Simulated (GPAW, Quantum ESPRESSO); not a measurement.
# TiS2 (P-3m1): the Ti L₃ absorption edge, part 5 of 5

Do two independent programs agree on the Ti L₃ edge of TiS2 (P-3m1)? The same cell and functional are run with XSpectra and with GPAW.

Quantum ESPRESSO 7.5 and GPAW 26.7.0; core-hole supercells, plane-wave PAW PBE.

So far. Step 10 (The field without a hole (GPAW)): The mesh shows no gap, so the system is treated as a metal and the core electron is put at the Fermi level (neutral cell). Step 11 (Spectrum without a core hole, Ti atom 1 (GPAW)): Main maxima below 30 eV (height): 1.6 eV (5.98), 3.4 eV (4.23) and 9.6 eV (0.69). 

The database entry behind the starting cell is an old determination (1949), so it need not match the best structure at ambient conditions.

## (13) Spectrum with XCH, Ti atom 1 (GPAW)

Level of this step: X-ray absorption from dipole matrix elements to empty bands, plane-wave PAW PBE (GPAW).

The holes are 5.9 Å apart. The excited electron is kept in the cell, where it fills the lowest empty states and screens the hole. After the field has converged, empty bands are computed with the density fixed and the dipole matrix elements are summed.

xas.py reads:

```python
import numpy as np
from ase import Atoms
from ase.parallel import parprint, paropen
from gpaw import GPAW, PW, FermiDirac, Mixer, MixerDif, setup_paths
from gpaw.test import gen
setup_paths.insert(0, '.')
gen('Ti', name='fch2p', xcname='PBE', corehole=(2, 1, 1), write_xml=True)
from gpaw.mpi import world
world.barrier()

atoms = Atoms('Ti3S6',
    cell=[[0, -5.90975736, 0],
     [5.118, -2.95487868, 0],
     [-1.706, 2.95487868, 5.695]],
    scaled_positions=[[0, 0, 0],
     [0.33333333, 0.33333333, 0],
     [0.66666667, 0.66666667, 0],
     [0.91666667, 0.58333333, 0.75],
     [0.25, 0.91666667, 0.75],
     [0.58333333, 0.25, 0.75],
     [0.75, 0.08333333, 0.25],
     [0.08333333, 0.41666667, 0.25],
     [0.41666667, 0.75, 0.25]],
    pbc=True)
atoms.calc = calc = GPAW(legacy_gpaw=True, mode=PW(500, force_complex_dtype=True), xc='PBE', setups={0: 'fch2p'},
    kpts={'size': (4, 4, 4), 'gamma': True}, occupations=FermiDirac(0.1),
    charge=-1, mixer=Mixer(0.1, 5, 50), maxiter=150,
    convergence={'density': 0.0001, 'eigenstates': 1e-6}, txt='scf.txt')
energy = atoms.get_potential_energy() + calc.get_reference_energy()
ef = calc.get_fermi_level()
out = dict(energy=energy, fermi=ef, forces=atoms.get_forces().tolist())
parprint(f'all-electron energy {energy:.4f} eV, Fermi level {ef:.4f} eV')
ev = np.array([[calc.get_eigenvalues(k, s) for k in range(len(calc.get_ibz_k_points()))] for s in range(calc.get_number_of_spins())])
out['homo'], out['lumo'], out['counts'] = ev[ev < ef].max(), ev[ev > ef].min(), sorted(set((ev < ef).sum((0, 2)).tolist()))
out['filled'] = (ev[:, 0] < ef).sum(1).tolist()

from ase.units import Ha
from gpaw.xas import dipole_matrix_elements
nb = int(calc.get_number_of_electrons() / 2) + 120
top, nb = nb, nb + 8 + nb // 12
nscf = calc.fixed_density(kpts={'size': (5, 5, 5), 'gamma': True}, nbands=nb,
    convergence={'bands': top, 'eigenstates': 5e-3}, maxiter=60, txt='nscf.txt')
cell = atoms.cell.array
ops = [cell.T @ U.T @ np.linalg.inv(cell.T) for U in nscf.wfs.kd.symmetry.op_scc]
E = np.arange(-6, 34, 0.1)
fwhm = np.interp(E, [4, 25], [0.9, 3.5])
Y, X, zero, highest = 0, 0, 1e9, 1e9
for spin in range(nscf.get_number_of_spins()):
    wfs = nscf.wfs
    mine = wfs.bd.get_slice()  # this rank's bands
    A = dipole_matrix_elements(wfs.setups[0])
    eps = np.zeros((wfs.kd.nibzkpts, nb))
    d = np.zeros((3, A.shape[1], wfs.kd.nibzkpts, nb), complex)
    for kpt in wfs.kpt_u:
        if kpt.s == spin and 0 in kpt.P_ani:
            eps[kpt.k, mine] = kpt.eps_n * Ha
            d[:, :, kpt.k, mine] = (kpt.weight * wfs.nspins / 2) ** 0.5 * np.inner(A, kpt.P_ani[0])
    world.sum(eps)
    world.sum(d)
    T = np.einsum('amkn,bmkn->abkn', d, d.conj()).real
    T = sum(np.einsum('ai,ijkn,bj->abkn', R, T, R) for R in ops) / len(ops)
    empty = eps > ef
    zero, highest = min(zero, eps[empty].min()), min(highest, eps[:, top - 1].min())
    lines = [(eps, T, empty)] if spin == 0 else lines + [(eps, T, empty)]
for eps, T, empty in lines:
    f = np.einsum('aakn->akn', T).reshape(3, -1)
    x = eps.ravel() - zero
    w = np.interp(x, E, fwhm) / 2.35482
    g = np.exp(-0.5 * ((E[:, None] - x) / w) ** 2) / (w * (2 * np.pi) ** 0.5)
    Y = Y + (f * empty.ravel()) @ g.T
    X = X + (f * ~empty.ravel()) @ g.T
out.update(E=E.round(2).tolist(), xas=Y.tolist(), xes=X.tolist(), zero=zero, valid=highest - zero, nk=len(eps), nb=nb)
for i in range(0, len(E), 10):
    parprint(f'{E[i]:7.2f}', *(f'{v:10.3e}' for v in Y[:, i]))
import json
with paropen('out.json', 'w') as f:
    json.dump(out, f)
```

On the command line:

```bash
OMP_NUM_THREADS=1 mpirun -n 4 gpaw python xas.py
```

Numbers of over 12 decimals in the logs are rounded to 6 here.

The program printed:

```text
Input parameters:
  charge: -1
  convergence: {density: 0.0001,
                eigenstates: 1e-06}
  kpts: {gamma: True,
         size: (4, 4, 4)}
  maxiter: 150
  mixer: {backend: pulay,
          beta: 0.1,
          method: separate,
          nmaxold: 5,
          weight: 50}
  mode: {ecut: 500.0,
         force_complex_dtype: True,
         name: pw}
  occupations: {fixmagmom: False,
                name: fermi-dirac,
                width: 0.1}
  setups: {0: fch2p}
  xc: PBE

Initialize ...

[... PAW data sets ...]

Reference energy: -134349.089377  # eV

Spin-paired calculation

[... convergence settings ...]
Symmetries present (total): 2
  [... symmetry matrices ...]

64 k-points: 4 x 4 x 4 Monkhorst-Pack grid + [1/8,1/8,1/8]
36 k-points in the irreducible part of the Brillouin zone
       k-points in crystal coordinates                weights
   0:     0.00000000    0.00000000    0.00000000          1/64
   1:     0.00000000    0.00000000    0.25000000          2/64
   2:     0.00000000    0.00000000    0.50000000          1/64
   3:     0.00000000    0.25000000   -0.25000000          2/64
   4:     0.00000000    0.25000000    0.00000000          2/64
   5:     0.00000000    0.25000000    0.25000000          2/64
   6:     0.00000000    0.25000000    0.50000000          2/64
   7:     0.00000000    0.50000000    0.00000000          1/64
   8:     0.00000000    0.50000000    0.25000000          2/64
   9:     0.00000000    0.50000000    0.50000000          1/64
          ...
  35:     0.50000000    0.50000000    0.50000000          1/64

Wave functions: Plane wave expansion
  Cutoff energy: 500.000 eV
  Number of coefficients (min, max): 4362, 4400
  Pulay-stress correction: 0.000000 eV/Ang^3 (de/decut=0.000000)
  Using FFTW library
  Wavefunction extrapolation:
    Improved wavefunction reuse through dual PAW basis

Occupation numbers: Fermi-Dirac:
  width: 0.1000  # eV

Eigensolver
   Davidson(niter=2)

Densities:
  Coarse grid: 32*32*35 grid
  Fine grid: 64*64*70 grid
  Total Charge: 0.000000

Density mixing:
  Method: separate
  Backend: pulay
  Linear mixing parameter: 0.1
  old densities: 5
  Width of damping distribution: 1.1
  Damping of long wavelength oscillations: 50

[... Hamiltonian set-up ...]
Number of atoms: 9
Number of atomic orbitals: 63
Number of bands in calculation: 48
Number of valence electrons: 73
Bands to converge: occupied

... initialized

Initializing position-dependent things.

Density initialized from atomic densities
Creating initial wave functions:
  48 bands from LCAO basis set

         S        S

            S
              S
        S  Ti    S

             Ti
               Ti

Atomic positions and initial magnetic moments

Positions:
   0 Ti     0.000000    0.000000    0.000000    ( 0.0000,  0.0000,  0.0000)
   1 Ti     1.706000   -2.954879    0.000000    ( 0.0000,  0.0000,  0.0000)
   2 Ti     3.412000   -5.909757    0.000000    ( 0.0000,  0.0000,  0.0000)
   3 S      1.706000   -4.924798    4.271250    ( 0.0000,  0.0000,  0.0000)
   4 S      3.412000   -1.969919    4.271250    ( 0.0000,  0.0000,  0.0000)
   5 S      0.000000   -1.969919    4.271250    ( 0.0000,  0.0000,  0.0000)
   6 S     -0.000000   -3.939838    1.423750    ( 0.0000,  0.0000,  0.0000)
   7 S      1.706000   -0.984960    1.423750    ( 0.0000,  0.0000,  0.0000)
   8 S      3.412000   -3.939838    1.423750    ( 0.0000,  0.0000,  0.0000)

Unit cell:
           periodic     x           y           z      points  spacing
  1. axis:    yes    0.000000   -5.909757    0.000000    32     0.1532
  2. axis:    yes    5.118000   -2.954879    0.000000    32     0.1532
  3. axis:    yes   -1.706000    2.954879    5.695000    35     0.1627

  Lengths:   5.909757   5.909757   6.638883
  Angles:  116.428887 116.428887  60.000000

Effective grid spacing dv^(1/3) = 0.1688

iter:   1   -93.528894
iter:   2   -73.868435   -0.45  -0.93
iter:   3   -69.554476   -1.33  -1.15
iter:   4   -68.343736   -1.37  -1.27
iter:   5   -72.660731   -0.64  -1.37
iter:   6   -70.183671   -1.47  -1.34
iter:   7   -68.097866   -1.44  -1.43
iter:   8   -68.682613   -2.05  -1.57
iter:   9   -72.314678   -0.46  -1.59
iter:  10   -68.047939   -1.56  -1.17
iter:  11   -67.972917   -2.45  -1.86
iter:  12   -67.933945   -3.46  -2.24
iter:  13   -67.932735   -3.85  -2.68
iter:  14   -67.932020c  -4.05  -2.80
iter:  15   -67.932003c  -4.81  -3.02
iter:  16   -67.932351c  -5.37  -3.07
iter:  17   -67.932137c  -5.07  -3.11
iter:  18   -67.932527c  -4.86  -3.23
iter:  19   -67.932378c  -5.87  -3.37
iter:  20   -67.932251c  -5.72  -3.46
iter:  21   -67.932331c  -6.38c -3.66
iter:  22   -67.932359c  -7.13c -4.04c

Converged after 22 iterations.

Dipole moment: (-0.000000, -0.000000, -0.000000) |e|*Ang

Energy contributions relative to reference atoms: (reference = -134349.089377)

Kinetic:        +70.323163
Potential:      -77.474606
External:        +0.000000
XC:             -60.671627
Entropy (-ST):   -0.227069
Local:           +0.004245
SIC:             +0.000000
--------------------------
Free energy:    -68.045893
Extrapolated:   -67.932359

Showing only first 2 kpts
 Kpt  Band  Eigenvalues  Occupancy
  0    34      5.78839    0.68917
  0    35      5.78841    0.68908
  0    36      5.79960    0.63946
  0    37      5.79961    0.63940

  1    34      5.70710    1.08481
  1    35      5.70711    1.08474
  1    36      5.79657    0.65270
[...]
Fermi level: 5.72410

No gap
No difference between direct/indirect transitions

Forces in eV/Ang:
  0 Ti    0.00000    0.00000    0.00000
  1 Ti   -0.00001    0.00001   -0.00353
  2 Ti    0.00001   -0.00001    0.00353
  3 S     0.20593   -0.11993    0.10927
  4 S     0.00116    0.23862    0.10923
  5 S    -0.20696   -0.11803    0.10917
  6 S    -0.00116   -0.23862   -0.10923
  7 S    -0.20593    0.11993   -0.10927
  8 S     0.20696    0.11803   -0.10917
Scalar-relativistic atomic PBE calculation for Ti (Titanium, Z=22)
Core hole in 2p state (2p occupation: 5.0)
600 radial gridpoints.
|------------------------------------------------|
|------------------------------------------------|
[... the atom generator's iteration count ...]

Energy contributions:
-------------------------
Kinetic:     +843.273121
XC:           -40.033654
Potential:  -1639.482848
-------------------------
Total:       -836.243380

state      eigenvalue         ekin         rmax
-----------------------------------------------
1s^2.0 :  -181.542505   236.300793        0.046
2s^2.0 :   -21.414146    42.339135        0.266
2p^5.0 :   -18.166125    41.094350        0.216
3s^2.0 :    -2.950614     9.255222        0.840
3p^6.0 :    -2.058094     8.090371        0.858
3d^2.0 :    -0.688811     5.427617        0.849
4s^2.0 :    -0.449382     1.306808        2.555
4p^0.0 :    -0.291443     0.926697        3.011
-----------------------------------------------
(units: Bohr and Hartree)

Generating PAW setup
Kinetic energy of the core from tauc = 767.047105
Cutoffs:
rc(s)=2.400
rc(p)=2.000
rc(d)=2.000
rc(vbar)=1.800
rc(comp)=2.300
rc(nct)=2.400

Kinetic energy of the core states: 762.751604
Charge: 1.0
Core electrons: 9.0
Valence electrons: 12.0
Pseudo-core charge: 0.000000
Shape function alpha=1.890
Pseudo-electron charge 5.434361
state    eigenvalue         norm
--------------------------------
3s(2) :    -2.950614     0.231364
4s(2) :    -0.449382     1.015034
3p(6) :    -2.058094     0.355003
4p(0) :    -0.291443     0.967752
3d(2) :    -0.688811     0.405772
*d    :     0.311189
--------------------------------

Diagonalizing with gridspacing h=0.050

state   all-electron     PAW
-------------------------------
3s:      -2.950614    -2.950904
3p:      -2.058094    -2.058758
3d:      -0.688811    -0.689409
*f:                   -0.028747
-------------------------------
all-electron energy -134417.0217 eV, Fermi level 5.7241 eV
[...]
31.00  2.047e-04  2.047e-04  2.246e-04
  32.00  2.159e-04  2.159e-04  2.330e-04
  33.00  2.415e-04  2.415e-04  2.458e-04
```

Hardware: 4 MPI ranks of Intel Xeon Platinum 8375C at 2.90GHz (Ice Lake), shared host.

The Ti L₃ spectrum, Ti atom 1, excited-electron core hole (neutral cell) (energy from the lowest empty level; intensity scaled to a mean of 1 over the first 20 eV; polarised curves are means over the symmetry-equivalent atoms):

| E (eV) | isotropic | ε ⊥ c | ε ∥ c |
| --- | --- | --- | --- |
| -2.0 | 0.00 | 0.00 | 0.00 |
| -0.5 | 1.24 | 1.15 | 1.43 |
| 1.0 | 4.53 | 5.22 | 3.16 |
| 2.5 | 5.26 | 4.79 | 6.19 |
| 4.0 | 0.39 | 0.39 | 0.38 |
| 5.5 | 0.01 | 0.01 | 0.01 |
| 7.0 | 0.21 | 0.24 | 0.16 |
| 8.5 | 0.57 | 0.61 | 0.49 |
| 10.0 | 0.60 | 0.58 | 0.62 |
| 11.5 | 0.49 | 0.47 | 0.52 |
| 13.0 | 0.35 | 0.36 | 0.33 |
| 14.5 | 0.26 | 0.26 | 0.25 |
| 16.0 | 0.25 | 0.24 | 0.25 |
| 17.5 | 0.24 | 0.24 | 0.24 |
| 19.0 | 0.27 | 0.27 | 0.26 |
| 20.5 | 0.32 | 0.31 | 0.33 |
| 22.0 | 0.35 | 0.34 | 0.36 |
| 23.5 | 0.34 | 0.34 | 0.33 |
| 25.0 | 0.32 | 0.32 | 0.30 |
| 26.5 | 0.34 | 0.34 | 0.33 |
| 28.0 | 0.35 | 0.36 | 0.35 |
| 29.5 | 0.33 | 0.33 | 0.34 |
| 31.0 | 0.31 | 0.30 | 0.33 |

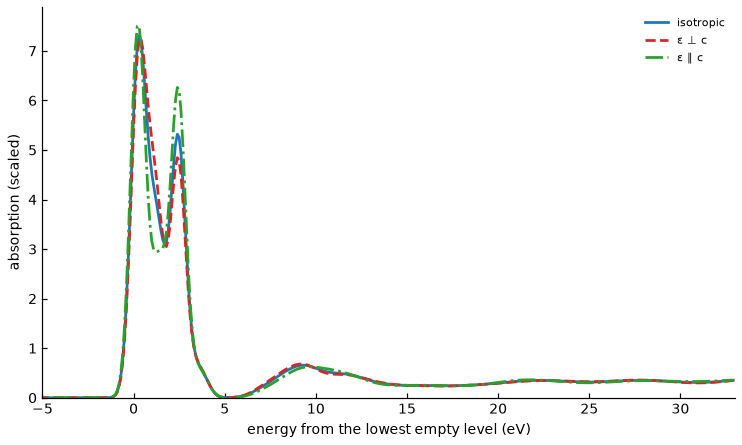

The Ti L₃ edge, Ti atom 1, excited-electron core hole (neutral cell): main maxima at 0.3, 2.4 and 9.3 eV.

Main maxima below 30 eV (height): 0.3 eV (7.31), 2.4 eV (5.32) and 9.3 eV (0.66). 

The total-energy difference is 456.81 eV. With the free-atom terms of -3.63 eV for this edge, the photon energy is 453.18 eV.

## (14) The two programs side by side

The line shapes differ (Lorentzian half width 0.4 eV up to 4 eV, rising linearly to 1.75 eV at 25 eV (not a setting of the program: the run's 0.4 eV curve was folded afterwards with a further Lorentzian above 4 eV), against Gaussian full width 0.9 eV up to 4 eV, rising linearly to 3.5 eV at 25 eV), so both get a further Gaussian of 1.5 eV full width before they are compared; the Lorentzian tails remain.

| E (eV) | XSpectra | GPAW |
| --- | --- | --- |
| -2.00 | 0.38 | 0.04 |
| -1.25 | 0.93 | 0.53 |
| -0.50 | 2.40 | 2.44 |
| 0.25 | 4.03 | 4.73 |
| 1.00 | 4.21 | 4.77 |
| 1.75 | 3.76 | 4.07 |
| 2.50 | 3.19 | 3.53 |
| 3.25 | 1.95 | 1.97 |
| 4.00 | 0.91 | 0.63 |
| 4.75 | 0.43 | 0.14 |
| 5.50 | 0.28 | 0.04 |
| 6.25 | 0.28 | 0.10 |
| 7.00 | 0.35 | 0.23 |
| 7.75 | 0.45 | 0.39 |
| 8.50 | 0.54 | 0.54 |
| 9.25 | 0.58 | 0.61 |
| 10.00 | 0.56 | 0.59 |
| 10.75 | 0.52 | 0.53 |
| 11.50 | 0.48 | 0.48 |
| 12.25 | 0.44 | 0.42 |
| 13.00 | 0.39 | 0.36 |
| 13.75 | 0.35 | 0.30 |
| 14.50 | 0.32 | 0.27 |
| 15.25 | 0.31 | 0.25 |
| 16.00 | 0.31 | 0.25 |
| 16.75 | 0.30 | 0.24 |
| 17.50 | 0.31 | 0.24 |
| 18.25 | 0.31 | 0.25 |
| 19.00 | 0.33 | 0.27 |
| 19.75 | 0.34 | 0.29 |
| 20.50 | 0.36 | 0.32 |
| 21.25 | 0.38 | 0.34 |
| 22.00 | 0.39 | 0.35 |
| 22.75 | 0.39 | 0.34 |
| 23.50 | 0.39 | 0.34 |
| 24.25 | 0.39 | 0.33 |
| 25.00 | 0.39 | 0.32 |
| 25.75 | 0.40 | 0.33 |
| 26.50 | 0.41 | 0.34 |
| 27.25 | 0.42 | 0.35 |
| 28.00 | 0.43 | 0.35 |
| 28.75 | 0.43 | 0.34 |
| 29.50 | 0.42 | 0.33 |
| 30.25 | 0.42 | 0.32 |
| 31.00 | 0.42 | 0.31 |
| 31.75 | 0.43 | 0.32 |

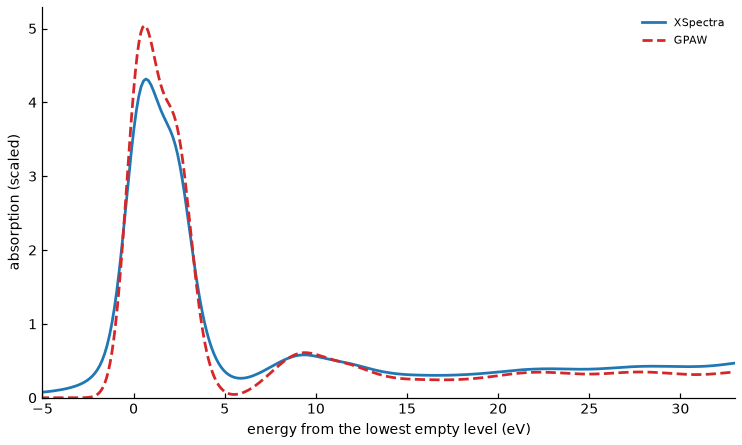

XSpectra and GPAW after a common extra broadening.

|  | XSpectra | GPAW |
| --- | --- | --- |
| k mesh of the spectrum | 6×6×6 | 5×5×5 |
| cutoff (eV) | 544 | 500 |
| highest intensity below 24 eV after the common broadening, eV (height) | 0.7 (4.32) | 0.6 (5.04) |
| zero, corrected photon energy (eV) | 453.1 | 453.2 |
| core time, hole field and spectrum | 52 min | – |

## (15) With and without the hole

XSpectra's curves. Both curves are counted from their own zero, so only the shift of weight within the empty states shows.

| E (eV) | no hole | XCH |
| --- | --- | --- |
| -2.0 | 0.15 | 0.29 |
| -1.0 | 0.32 | 0.78 |
| 0.0 | 1.39 | 4.42 |
| 1.0 | 3.52 | 4.22 |
| 2.0 | 3.71 | 3.47 |
| 3.0 | 3.47 | 2.04 |
| 4.0 | 2.14 | 0.70 |
| 5.0 | 0.46 | 0.26 |
| 6.0 | 0.26 | 0.20 |
| 7.0 | 0.34 | 0.31 |
| 8.0 | 0.51 | 0.49 |
| 9.0 | 0.65 | 0.64 |
| 10.0 | 0.64 | 0.57 |
| 11.0 | 0.54 | 0.51 |
| 12.0 | 0.58 | 0.53 |
| 13.0 | 0.39 | 0.38 |
| 14.0 | 0.30 | 0.32 |
| 15.0 | 0.27 | 0.29 |
| 16.0 | 0.27 | 0.30 |
| 17.0 | 0.24 | 0.29 |
| 18.0 | 0.24 | 0.30 |
| 19.0 | 0.23 | 0.32 |
| 20.0 | 0.24 | 0.34 |
| 21.0 | 0.29 | 0.43 |
| 22.0 | 0.28 | 0.41 |
| 23.0 | 0.31 | 0.48 |
| 24.0 | 0.24 | 0.40 |
| 25.0 | 0.23 | 0.38 |
| 26.0 | 0.23 | 0.42 |
| 27.0 | 0.24 | 0.47 |
| 28.0 | 0.25 | 0.49 |
| 29.0 | 0.24 | 0.45 |
| 30.0 | 0.20 | 0.44 |
| 31.0 | 0.17 | 0.40 |
| 32.0 | 0.15 | 0.38 |

With each curve scaled to its own mean, the area from −2 to 6 eV with the hole is 16.8 against 15.4, and the centre of weight from −1 to 20 eV moves by -0.6 eV (first and strongest maxima below 20 eV: 1.6 eV (5.24), 3.2 eV (3.74) and 9.5 eV (0.77) without the hole, 0.3 eV (6.03), 2.4 eV (4.73) and 9.4 eV (0.74) with it); the shape changes all the same, by 61 % r.m.s.

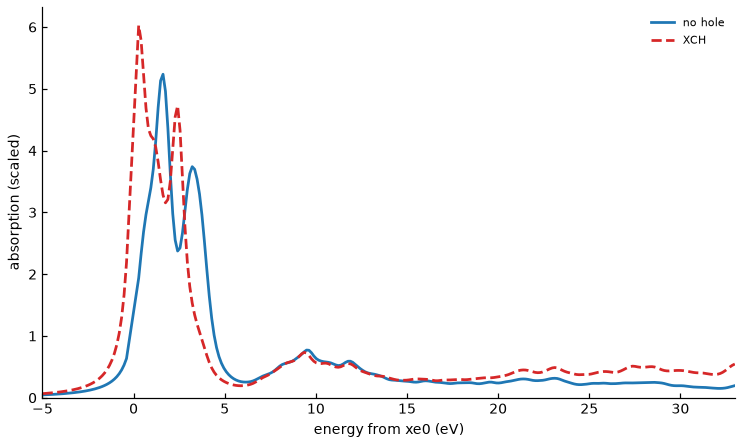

The Ti L₃ edge with and without the core hole, each from its own zero; the highest intensity below 24 eV lies at 0.3 eV with the hole.

## (16) Results

- absorber and edge: Ti L₃, atom 1 of the ground-state input (counted from 1)
- surroundings: 6 S at 2.43 Å (octahedral, site symmetry -3m)
- highest intensity below 24 eV (XSpectra, narrow line): 0.3 eV above the zero, height 6.03
- photon energy of the zero, with the added terms: 453.1 eV (raw 456.7 eV; uncertain by a few eV)

**Reading.** The two programs agree on the overall shape: 15 % r.m.s. remains over the first 14 eV after a relative shift of 0.0 eV, and their photon-energy zeros differ by 0.1 eV. What differs may come from the PAW partial waves, meshes, cutoffs and line shapes. In XSpectra the Ti L₃ edge of atom 1, with 6 S at 2.43 Å (octahedral, site symmetry -3m), has its highest intensity of the first 24 eV at 0.3 eV above the zero, near 453 eV in photon energy (uncertain by a few eV), 6.0 times the mean level of the first 20 eV (Lorentzian half width 0.4 eV). In XSpectra: With each curve scaled to its own mean, the area from −2 to 6 eV with the hole is 16.8 against 15.4, and the centre of weight from −1 to 20 eV moves by -0.6 eV (first and strongest maxima below 20 eV: 1.6 eV (5.24), 3.2 eV (3.74) and 9.5 eV (0.77) without the hole, 0.3 eV (6.03), 2.4 eV (4.73) and 9.4 eV (0.74) with it); the shape changes all the same, by 61 % r.m.s. In GPAW: With each curve scaled to its own mean, the area from −2 to 6 eV with the hole is 17.2 against 15.0, and the centre of weight from −1 to 20 eV moves by -1.0 eV; the shape changes all the same, by 83 % r.m.s. In XSpectra, at the Ti L₃ edge of atom 1 polarisation matters most near 0.9 eV, where the curves differ by 1.4 on this scale. 3 further runs of this session are left out of this account as redundant. One-electron theory leaves out the 2p–3d multiplets that shape measured L edges of 3d elements, and the L₂ edge isn't added. The unit cell's mesh shows no gap over 0.35 eV. That is right for a metallic compound; for a small-gap or correlated insulator it would be the fault of the functional or of the assumed magnetic order, and the hole would be screened too well. The holes are only 5.9 Å apart, so the shape is probably not converged with cell size; no larger cell was run here. The structure is a published determination, not relaxed.

[Banner, clock and machine lines of the logs are left out without a mark of their own.]

[Logs are printed without paths, hosts, clocks, repeated set-up lines and the standing remarks that a program may print on its own settings, such as how far it seeks lower states.]

[Hosts, paths, dates, database ids (printed as entryN), source tags and the programs' standing remarks are cut or masked in the printed files.]

[Lists of maxima count a maximum above −3 eV only where it reaches 4 % of the highest in the window and stands out from its surroundings by 2 % of it (1.5 % where it reaches 55 %); shoulders and weaker maxima are passed over, and of the rest the first, up to two pre-edge ones and the few strongest are named.]
